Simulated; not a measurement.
# Magnetic state of FeSb2 from several starts

Does FeSb2 prefer parallel or opposed moments?

Method: PBEsol; plane-wave spin-polarised DFT, collinear, default PAW files, self-consistent single point.

### 1. The starting structure

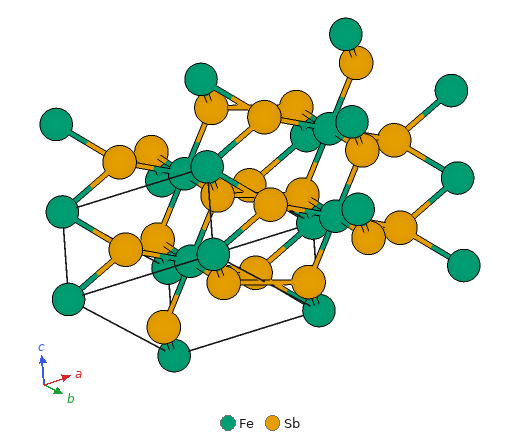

Start, viewed from a free direction; iron teal, antimony orange. 2×1×2 cells are drawn. Some periodic images of atoms are drawn too.

### 2. Start 1: ferro ++

The first start has every moment pointing the same way.

File input.yaml:

```yaml
crystal:
  lattice:
    - [5.823, 0.0, 0.0]
    - [0.0, 6.523, 0.0]
    - [0.0, 0.0, 3.194]
  atoms:
    - { symbol: Fe, position: [0.0, 0.0, 0.0], spin: 2.8 }
    - { symbol: Fe, position: [0.5, 0.5, 0.5], spin: 2.8 }
    - { symbol: Sb, position: [0.1882, 0.6437, 0.0] }
    - { symbol: Sb, position: [0.8118, 0.3563, 0.0] }
    - { symbol: Sb, position: [0.6882, 0.8563, 0.5] }
    - { symbol: Sb, position: [0.3118, 0.1437, 0.5] }
magnetization:
  spin_polarized: true
kpoints:
  mp_grid: { grid: [6, 6, 10] }
hamiltonian:
  xc: pbesol
scf:
  occupations: { method: fermi_dirac, width: 0.1 }
  lower_state_search: "off"
checkpoint:
  write: ground.run
  compress: false
  write_wavefunctions: false
  write_every: 100000
```

The run is started by

```sh
> dft run input.yaml --threads 8 --pin off --max-ram 15360MiB --backend cpu --events-out ev --progress --plain --runs-dir out
```

Numbers of over 12 decimals in the logs are rounded to 6 here.

What it wrote:

```text
Engine: dft, aarch64-unknown-linux-gnu
Pseudopotentials: kind: paw
Pseudopotential: Fe, paw, valence charge 16, recommended cutoff 420 eV (normal), Fe.paw
Pseudopotential: Sb, paw, valence charge 15, recommended cutoff 420 eV (normal), Sb.paw
Functional definition: PBEsol
  exchange = pbesol_x
  correlation = pbesol_c
Crystal: 6 atoms, lattice volume = 121.319 Å³
Basis set: ecut = 420 eV, 2381 PW (Γ)
Bands: 59, of which v1, the nominal top of the filled ones, is band 46 counted from 1 (45 counted from 0)
Symmetry: 8 space group operations
Space group: Pnnm (ITA 58), of the structure as read, at distance tolerance 5.0e-5 Å
Magnetic group: BNS 58.393 (UNI 491), of the structure as read, at distance tolerance 5.0e-5 Å
k-points: 96 of 360
Non-local potential: Fe, projectors of the file, l = 0: 3, l = 1: 2, l = 2: 3, l = 3: 1
Non-local potential: Sb, projectors of the file, l = 0: 2, l = 1: 2, l = 2: 2, l = 3: 2
PAW form: soft (Blöchl's): semilocal exchange-correlation on the pseudo side does not see the compensation charge
PAW frozen core: Fe, regenerated for the run's functional, and the local potential with it (the file was generated under x = pbe(κ = 0.804, μ = 0.219515), c = pbe(β = 0.066725))
PAW frozen core: Sb, regenerated for the run's functional, and the local potential with it (the file was generated under x = pbe(κ = 0.804, μ = 0.219515), c = pbe(β = 0.066725))
PAW one-centre angular grid: Fe, 590 points (default); XC on 64 Gauss nodes
PAW one-centre angular grid: Sb, 590 points (default); XC on 64 Gauss nodes
Initial density: superposition of atomic densities (chi_scale 0.1, normalization cell)
Starting moments: Σ|m| = 5.6 μB on 2 of 6 sites
Initial wavefunctions: pseudopotential atomic-orbital guess
Functional: x = pbesol(κ = 0.804, μ = 0.123457), c = pbesol(β = 0.046)
SCF iter   1: F=—  HF=-34533.908216 eV  |F-HF|=—  |Δ(HF+E_count)|=         —  Δρ=1.56e-1 (↑2.46e-2 ↓1.56e-1)  dr2=4.58e1  dr2_m=7.03e0  M=1.599 μB ∫|m|=2.504 μB  β_m=0.30  ethr=3.10e-3  ⟨swp⟩=7.9  Hψ=45691  notcnv=0  defer=87
preconditioner: auto → Kerker (q_TF=auto, 2.605 Å⁻¹)  [metal: Δε(μ)=0.001 eV  Ē_g=20.618 eV  σ=0.100 eV  W_gap=0.00  n_scr=38 (ndim 8)  ℏωp=29.4 eV  f_vac=0.000  D(μ)=3.57/eV (n_scr^D=26)]
spin=Collinear: Kerker preconditioning applied to the charge; magnetization (m = ρ↑ − ρ↓) channel mixes plain (no charge-response kernel on spin).
SCF iter   2: F=—  HF=-34532.320866 eV  |F-HF|=—  |Δ(HF+E_count)|=    1.59e0  Δρ=9.98e-2 (↑9.98e-2 ↓3.69e-2)  dr2=1.33e1  dr2_m=1.41e0  M=2.411 μB ∫|m|=3.762 μB  β_m=0.30  ethr=3.10e-3  ⟨swp⟩=3.1  Hψ=25303  notcnv=0  defer=757
SCF iter   3: F=—  HF=-34530.946592 eV  |F-HF|=—  |Δ(HF+E_count)|=    1.37e0  Δρ=3.83e-2 (↑3.83e-2 ↓3.54e-2)  dr2=2.54e0  dr2_m=1.24e0  M=1.990 μB ∫|m|=3.244 μB  β_m=0.30  ethr=3.10e-3  ⟨swp⟩=2.7  Hψ=24009  notcnv=0  defer=470
SCF iter   4: F=—  HF=-34530.479089 eV  |F-HF|=—  |Δ(HF+E_count)|=   4.68e-1  Δρ=2.57e-2 (↑1.36e-2 ↓2.57e-2)  dr2=1.47e-1  dr2_m=3.84e-1  M=2.121 μB ∫|m|=3.396 μB  β_m=1.00  ethr=2.76e-3  ⟨swp⟩=2.9  Hψ=23092  notcnv=0  defer=542
SCF iter   5: F=—  HF=-34530.461891 eV  |F-HF|=—  |Δ(HF+E_count)|=   1.72e-2  Δρ=8.74e-3 (↑8.74e-3 ↓2.91e-3)  dr2=1.36e-1  dr2_m=1.75e-2  M=1.987 μB ∫|m|=3.268 μB  β_m=0.30  ethr=1.60e-4  ⟨swp⟩=2.0  Hψ=22550  notcnv=0  defer=565
SCF iter   6: F=—  HF=-34530.462581 eV  |F-HF|=—  |Δ(HF+E_count)|=   6.90e-4  Δρ=7.55e-3 (↑3.83e-3 ↓7.55e-3)  dr2=1.54e-2  dr2_m=3.45e-2  M=1.910 μB ∫|m|=3.132 μB  β_m=0.30  ethr=1.48e-4  ⟨swp⟩=2.2  Hψ=17494  notcnv=0  defer=564
Mixer restart at iter 6: flushing history
spin-set hold released at iteration 6 (site moments contracting): the magnetisation degrees of freedom join the quasi-Newton model from the next iteration; the mixer history was flushed
SCF iter   7: F=—  HF=-34530.481318 eV  |F-HF|=—  |Δ(HF+E_count)|=   1.87e-2  Δρ=6.01e-3 (↑5.87e-3 ↓6.01e-3)  dr2=2.06e-3  dr2_m=3.85e-2  M=1.874 μB ∫|m|=3.041 μB  β_m=0.65  ethr=1.68e-5  ⟨swp⟩=1.5  Hψ=14883  notcnv=0  defer=550
SCF iter   8: F=—  HF=-34530.561788 eV  |F-HF|=—  |Δ(HF+E_count)|=   8.05e-2  Δρ=1.75e-2 (↑3.95e-3 ↓1.75e-2)  dr2=5.45e-1  dr2_m=5.35e-2  M=1.681 μB ∫|m|=2.643 μB  β_m=0.22  ethr=2.24e-6  ⟨swp⟩=2.8  Hψ=22986  notcnv=0  defer=545  recentre
SCF iter   9: F=—  HF=-34530.512969 eV  |F-HF|=—  |Δ(HF+E_count)|=   4.88e-2  Δρ=5.77e-3 (↑5.77e-3 ↓3.95e-3)  dr2=4.64e-3  dr2_m=2.60e-2  M=1.770 μB ∫|m|=2.794 μB  β_m=0.49  ethr=2.24e-6  ⟨swp⟩=3.0  Hψ=24416  notcnv=0  defer=563
[...]
SCF iter  17: F=—  HF=-34530.543189 eV  |F-HF|=—  |Δ(HF+E_count)|=   4.06e-5  Δρ=6.12e-5 (↑4.18e-5 ↓6.12e-5)  dr2=1.44e-6  dr2_m=2.45e-6  M=0.963 μB ∫|m|=1.456 μB  β_m=0.92  ethr=3.61e-8  ⟨swp⟩=2.9  Hψ=20896  notcnv=0  defer=566
SCF iter  18: F=—  HF=-34530.543201 eV  |F-HF|=—  |Δ(HF+E_count)|=   1.25e-5  Δρ=2.54e-5 (↑1.14e-5 ↓2.54e-5)  dr2=3.54e-7  dr2_m=2.38e-7  M=0.922 μB ∫|m|=1.396 μB  β_m=0.96  ethr=1.56e-9  ⟨swp⟩=3.4  Hψ=26157  notcnv=0  defer=560
SCF iter  19: F=—  HF=-34530.543202 eV  |F-HF|=—  |Δ(HF+E_count)|=   7.43e-7  Δρ=1.09e-5 (↑1.09e-5 ↓7.00e-6)  dr2=1.43e-7  dr2_m=2.17e-8  M=0.914 μB ∫|m|=1.385 μB  β_m=0.86  ethr=3.85e-10  ⟨swp⟩=2.9  Hψ=21799  notcnv=0  defer=554
iter 20 met the thresholds in force, and the SCF goes on: an eigenvalue changes by 1.18 meV, over its tolerance of 0.50 meV (output.eigenvalues, Limitations)
SCF iter  20: F=-34530.543202 eV  HF=-34530.543202 eV  |F-HF|=7.70e-8  |Δ(HF+E_count)|=   3.93e-8  Δρ=4.14e-6 (↑4.14e-6 ↓2.89e-6)  dr2=8.34e-8  dr2_m=8.30e-10  M=0.910 μB ∫|m|=1.379 μB  β_m=0.85  ethr=1.09e-10  ⟨swp⟩=3.3  Hψ=30082  notcnv=0
iter 21 met the thresholds in force, and the SCF goes on: an eigenvalue changes by 0.68 meV, over its tolerance of 0.50 meV (output.eigenvalues, Limitations)
SCF iter  21: F=-34530.543202 eV  HF=-34530.543202 eV  |F-HF|=2.42e-8  |Δ(HF+E_count)|=   4.58e-9  Δρ=2.40e-6 (↑2.40e-6 ↓1.68e-6)  dr2=2.56e-8  dr2_m=2.22e-10  M=0.910 μB ∫|m|=1.379 μB  β_m=1.00  ethr=9.06e-11  ⟨swp⟩=1.0  Hψ=23907  notcnv=0
Mixer restart at iter 21: flushing history
SCF iter  22: F=-34530.543199 eV  HF=-34530.543202 eV  |F-HF|=3.55e-6  |Δ(HF+E_count)|=   2.62e-7  Δρ=2.60e-5 (↑2.60e-5 ↓2.59e-5)  dr2=3.65e-6  dr2_m=1.45e-9  M=0.910 μB ∫|m|=1.379 μB  β_m=1.00  ethr=2.78e-11  ⟨swp⟩=3.0  Hψ=21340  notcnv=0  defer=560  κ⁻¹=1.0e0(r=1)
SCF iter  23: F=-34530.543202 eV  HF=-34530.543202 eV  |F-HF|=9.53e-10  |Δ(HF+E_count)|=   2.64e-7  Δρ=5.19e-7 (↑4.64e-7 ↓5.19e-7)  dr2=1.10e-9  dr2_m=9.89e-12  M=0.910 μB ∫|m|=1.379 μB  ethr=2.78e-11  ⟨swp⟩=1.0  Hψ=33125  notcnv=0
SCF 1 converged in 23 iterations: F = -34530.543202 eV  dr2 = 1.10e-9
  greatest PAW one-centre occupation: 1.001 electrons in one spin orbital (limit 2), on the Fe atom at site 1 (counted from 0), in its partial waves of l = 1
SCF converged after 23 iterations
an eigenvalue changed by more than its tolerance at an iteration that met the thresholds in force, so the SCF went on 2 times, its first undamped step at iteration 21: the last check found none over its tolerance
Magnetization: 0.9103 μB (46.4552 up, 45.5448 down)
Absolute magnetization: 1.3801 μB (∫|ρ↑−ρ↓|, with the PAW one-centre terms)
Spin contamination: 0.0448 ħ² per cell (⟨S²⟩ above its minimum at these occupations)
Per-site moments (μB) at R_I (Å): [(0.562411, 1.059942), (0.562411, 1.059942), (-0.021910, 1.059942), (-0.021910, 1.059942), (-0.021910, 1.059942), (-0.021910, 1.059942)]
Free energy (F): -34530.543202 eV
Harris-Foulkes:  -34530.543202 eV  (|F-HF|=9.53e-10)
Internal energy: -34530.383062 eV  (E = F + TS)
E sigma→0 (E₀):  -34530.463132 eV
Entropy (-TS):   -0.160140 eV (-26.690 meV/atom)
Fermi energy:    13.393276 eV
--- Per-component energies (eV) ---
  E_band       = -1017.034310
  E_kinetic    = 1543.467488
  E_local      = -11006.495742  (includes V_loc(G=0)·N_el)
  E_nonlocal   = 1899.962287
  E_hartree    = 4911.243943
  E_xc         = -787.435170
  E_vxc        = -693.960961  (∫ρ·V_xc dr)
  E_paw        = -20674.624135  (= ΣΔE_a)
  E_vpaw       = -2582.496124  (= ΣTr[D̂ρ^β])
  E_aug_tail   = 0.001617  (compensation charges beyond the density's cutoff)
  E_ewald      = -10418.189181
  E_core_change = 1.685831  (= ΣΔE_core)
  E_smearing   = -0.160140  (= −TS)
  E_closure    = 0.000000  (closes the sum)
  Σ components = -34530.543202   (vs F -34530.543202, Δ=0.00e0)
```

Run time: 24 s. Hardware: 8 threads of Arm Neoverse V2, shared host; peak memory 1.2 GiB.

Site moment by atom:

```tsv
atom	site moment (μB)
Fe1	0.562
Fe2	0.562
Sb3	-0.022
Sb4	-0.022
Sb5	-0.022
Sb6	-0.022
```

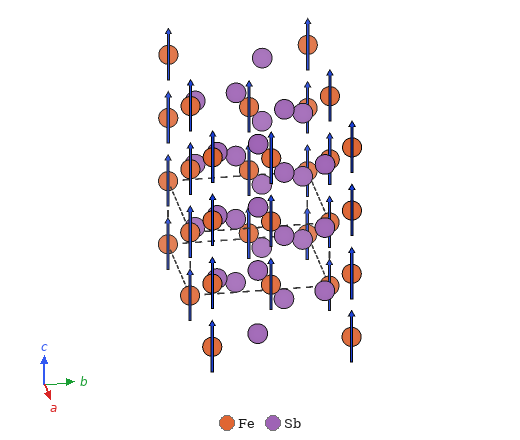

Site moment as arrows, the longest 0.562 μB. Up and down stand for the sign. Arrows give size and sign along the axis of quantisation, drawn up and down the page. 2×1×3 cells are drawn. Some periodic images of atoms are drawn too.

The run ends ferromagnetic, with moments up to 0.562 μB.

### 3. Start 2: antiferro q=(1/2,0,1/2) +−+−

Wavevectors q are in fractions of the reciprocal vectors of the first cell as typed.

Opposed moments come next.

This order needs a doubled cell of 12 atoms.

input.yaml, the sections that differ from step 2:

```yaml
crystal:
  lattice:
    - [11.646, 0.0, 0.0]
    - [0.0, 6.523, 0.0]
    - [5.823, 0.0, 3.194]
  atoms:
    - { symbol: Fe, position: [0.0, 0.0, 0.0], spin: 2.8 }
    - { symbol: Fe, position: [0.5, 0.0, 0.0], spin: -2.8 }
    - { symbol: Fe, position: [0.0, 0.5, 0.5], spin: 2.8 }
    - { symbol: Fe, position: [0.5, 0.5, 0.5], spin: -2.8 }
    - { symbol: Sb, position: [0.0941, 0.6437, 0.0] }
    - { symbol: Sb, position: [0.5941, 0.6437, 0.0] }
    - { symbol: Sb, position: [0.4059, 0.3563, 0.0] }
    - { symbol: Sb, position: [0.9059, 0.3563, 0.0] }
    - { symbol: Sb, position: [0.0941, 0.8563, 0.5] }
    - { symbol: Sb, position: [0.5941, 0.8563, 0.5] }
    - { symbol: Sb, position: [0.9059, 0.1437, 0.5] }
    - { symbol: Sb, position: [0.4059, 0.1437, 0.5] }
kpoints:
  mp_grid: { grid: [6, 5, 10] }
# magnetization, hamiltonian, scf, checkpoint: as in step 2
```

What it wrote:

```text
Error: lattice basis is severely non-reduced: shortest translation is 6.3880 Å, but the {-1,0,1}³ search on the as-given basis sees 6.5230 Å — symmetry detection works on the as-given basis, and so does FFT-grid sizing under basis.fft_grid_basis: typed, and both would misbehave. In the place of this lattice type its Niggli-reduced vectors on the same Cartesian axes, the atoms on those, and anew each key that counts a [...]
```

Wall time 0.02 s (8 threads); peak memory 0.033 GiB.

The program refused the input before any cycle.

The program's message: “Error: lattice basis is severely non-reduced: shortest translation is 6.3880 Å, but the {-1,0,1}³ search on the as-given basis sees 6.5230 Å — symmetry detection works on the as-given basis, and so do …”

### 4. Run 3 (antiferro q=(0,0,1/2) +−+−)

A self-consistent run from these starting moments shows which magnetic state they lead to.

This order needs a doubled cell of 12 atoms.

input.yaml, the sections that differ from step 3:

```yaml
crystal:
  lattice:
    - [5.823, 0.0, 0.0]
    - [0.0, 6.523, 0.0]
    - [0.0, 0.0, 6.388]
  atoms:
    - { symbol: Fe, position: [0.0, 0.0, 0.0], spin: 2.8 }
    - { symbol: Fe, position: [0.0, 0.0, 0.5], spin: -2.8 }
    - { symbol: Fe, position: [0.5, 0.5, 0.25], spin: 2.8 }
    - { symbol: Fe, position: [0.5, 0.5, 0.75], spin: -2.8 }
    - { symbol: Sb, position: [0.1882, 0.6437, 0.0] }
    - { symbol: Sb, position: [0.1882, 0.6437, 0.5] }
    - { symbol: Sb, position: [0.8118, 0.3563, 0.0] }
    - { symbol: Sb, position: [0.8118, 0.3563, 0.5] }
    - { symbol: Sb, position: [0.6882, 0.8563, 0.25] }
    - { symbol: Sb, position: [0.6882, 0.8563, 0.75] }
    - { symbol: Sb, position: [0.3118, 0.1437, 0.25] }
    - { symbol: Sb, position: [0.3118, 0.1437, 0.75] }
kpoints:
  mp_grid: { grid: [6, 6, 5] }
# magnetization, hamiltonian, scf, checkpoint: as in step 3
```

What it wrote:

```text
[...]
Crystal: 12 atoms, lattice volume = 242.638 Å³
Basis set: ecut = 420 eV, 4743 PW (Γ)
Bands: 118, of which v1, the nominal top of the filled ones, is band 92 counted from 1 (91 counted from 0)
Symmetry: 4 space group operations
[...]
k-points: 48 of 180 (time reversal used)
[...]
Starting moments: Σ|m| = 11.2 μB on 4 of 12 sites
[...]
Free energy (F): -69061.088511 eV
[...]
Internal energy: -69060.841193 eV  (E = F + TS)
E sigma→0 (E₀):  -69060.964852 eV
Entropy (-TS):   -0.247319 eV (-20.610 meV/atom)
Fermi energy:    13.426644 eV
[...]
[key lines of the parts left out:]
SCF converged after 28 iterations
Magnetization: 0.0002 μB (92.0001 up, 91.9999 down)
```

It took 92 s on 8 threads; peak memory 2.6 GiB.

Site moment by atom:

```tsv
atom	site moment (μB)
Fe1	0.492
Fe2	-0.492
Fe3	0.492
Fe4	-0.492
Sb5	-0.008
Sb6	0.008
Sb7	-0.008
Sb8	0.008
Sb9	-0.008
Sb10	0.008
Sb11	-0.008
Sb12	0.008
```

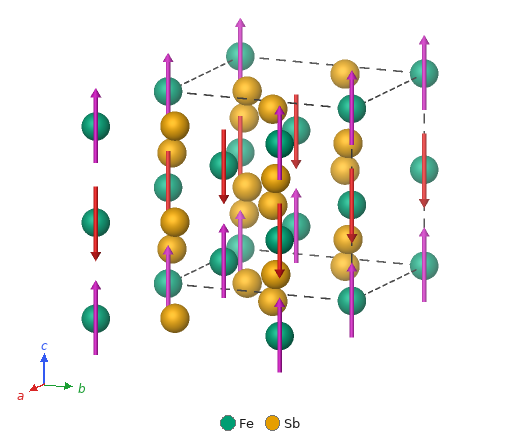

Site moment as arrows, the longest 0.492 μB. Up and down stand for the sign. Arrows give size and sign along the axis of quantisation, drawn up and down the page. The two directions have two colours. 2×1×1 cells are drawn. Some periodic images of atoms are drawn too.

The run ends antiferromagnetic, with moments up to 0.492 μB, 0.176 meV an atom below the first run in free energy.

### 5. Order 4, typed as antiferro +−

A self-consistent run from these starting moments shows which magnetic state they lead to.

input.yaml, the sections that differ from step 4:

```yaml
crystal:
  lattice:
    - [5.823, 0.0, 0.0]
    - [0.0, 6.523, 0.0]
    - [0.0, 0.0, 3.194]
  atoms:
    - { symbol: Fe, position: [0.0, 0.0, 0.0], spin: 2.8 }
    - { symbol: Fe, position: [0.5, 0.5, 0.5], spin: -2.8 }
    - { symbol: Sb, position: [0.1882, 0.6437, 0.0] }
    - { symbol: Sb, position: [0.8118, 0.3563, 0.0] }
    - { symbol: Sb, position: [0.6882, 0.8563, 0.5] }
    - { symbol: Sb, position: [0.3118, 0.1437, 0.5] }
kpoints:
  mp_grid: { grid: [6, 6, 10] }
# magnetization, hamiltonian, scf, checkpoint: as in step 4
```

What it wrote:

```text
[...]
Crystal: 6 atoms, lattice volume = 121.319 Å³
Basis set: ecut = 420 eV, 2381 PW (Γ)
Bands: 59, of which v1, the nominal top of the filled ones, is band 46 counted from 1 (45 counted from 0)
Symmetry: 4 space group operations
[...]
k-points: 120 of 360
[...]
Starting moments: Σ|m| = 5.6 μB on 2 of 6 sites
[...]
Per-site moments (μB) at R_I (Å): [(1.103430, 1.059942), (-1.103499, 1.059942), (0.00922886, 1.059942), (0.00922886, 1.059942), (-0.00922701, 1.059942), (-0.00922701, 1.059942)]
Free energy (F): -34530.570073 eV
[...]
Internal energy: -34530.412383 eV  (E = F + TS)
E sigma→0 (E₀):  -34530.491228 eV
Entropy (-TS):   -0.157690 eV (-26.282 meV/atom)
Fermi energy:    13.432539 eV
[...]
[key lines of the parts left out:]
SCF converged after 24 iterations
Magnetization: -0.0001 μB (46.0000 up, 46.0000 down)
```

Wall time 23 s (8 threads); peak memory 1.4 GiB.

The run ends antiferromagnetic, with moments up to 1.10 μB, 4.48 meV an atom below the first run in free energy.

[end of part 1 of 2]

[Logs and program files are shortened in this print: banners, set-up blocks, solver, clock and traceback lines can be left out without a mark of their own.]

[Logs are printed without paths, hosts, clocks, repeated set-up lines and the standing remarks that a program may print on its own settings, such as how far it seeks lower states.]

[Hosts, paths, dates, database ids (printed as entryN), source tags and the programs' standing remarks are cut or masked in the printed files.]

[Where a cell is said to come from a database of computed structures, the database is the Materials Project.]
